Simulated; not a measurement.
# Thermal conductivity of ZnS

ZnS (space group F4̄3m, No. 216); a = 5.390 Å. r²SCAN force constants from the program, at the computed lattice constants; third-order terms from a 3 × 3 × 3 supercell, between atoms up to 4.6 Å apart, 19 × 19 × 19 phonon wavevectors.

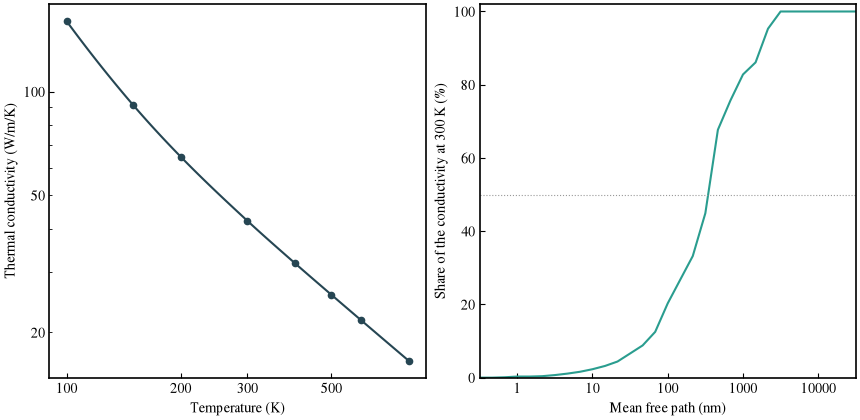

At 300 K the lattice conducts 42 W/m/K. From 300 K up the conductivity falls as T to the power −0.95, close to the 1/T that scattering between three phonons gives. In the relaxation-time approximation half of the heat at 300 K is carried by phonons with mean free paths under 360 nm. A film or grain of 400 nm would therefore conduct clearly worse than the bulk. Steps at the longest paths come from the finite mesh of wavevectors. Three-phonon scattering and scattering by natural isotopes are included, solved beyond the relaxation-time approximation. Four-phonon processes, which would lower the values, aren't included, nor are surfaces and defects, which limit real samples at low temperature.

Cost of the run (finite-displacement phonons and thermal conductivity, r2SCAN, ZnS, 2 atoms in the unit cell, k-mesh 6×6×6, cutoff 500 eV, q-mesh 6×6×6, third-order supercell 3×3×3, dense mesh 19×19×19): 4.3 min of wall time on 1 × NVIDIA GB200 (shared by up to 2 runs) with 18 threads of Arm Neoverse V2, shared host.
